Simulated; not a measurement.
# Si: infrared lines

Si in the tetragonal space group I4/mmm, with a = 6.605 Å and c = 3.815 Å. Zone-centre modes computed with LDA by linear response, at the computed lattice constants. Each line is drawn with a width of 10 cm⁻¹, chosen for the plot; the lines are those of transverse modes, and the longitudinal ones of polar modes lie higher.

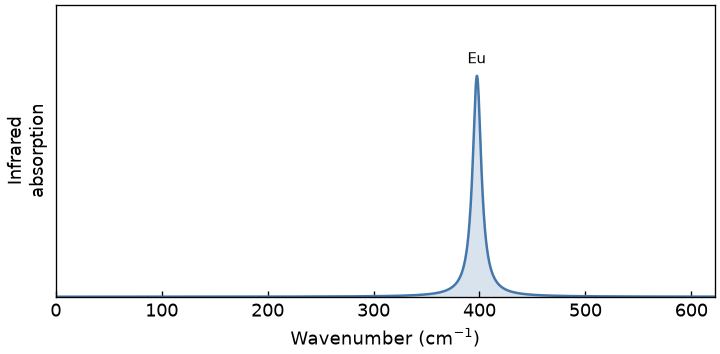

**At which wavenumber is the strongest infrared line?** 397.6 cm⁻¹.

**How many lines does the infrared spectrum show, counting those above 3 % of the strongest?** One, although there are 9 optical modes at the zone centre.

| frequency (cm⁻¹) | modes | symmetry | infrared (strongest = 100) |
| --- | --- | --- | --- |
| 135.1 | 1 | B1u | 0 |
| 196.7 | 1 | A2g | 0 |
| 397.6 | 2 | Eu | 100 |
| 405.0 | 1 | B2g | 0 |
| 416.0 | 1 | B1g | 0 |
| 496.5 | 2 | Eg | 0 |
| 537.8 | 1 | A1g | 0 |

Si normally takes another structure (Fd3̄m).

The underlying crystal structure is not the ambient form of Si, or its cell was measured under non-ambient conditions.

The run (DFPT phonons, LDA, Si, 4 atoms, k-mesh 10×10×10, cutoff 420 eV) took 3.7 min on 2 threads of Arm Neoverse V1, shared host.
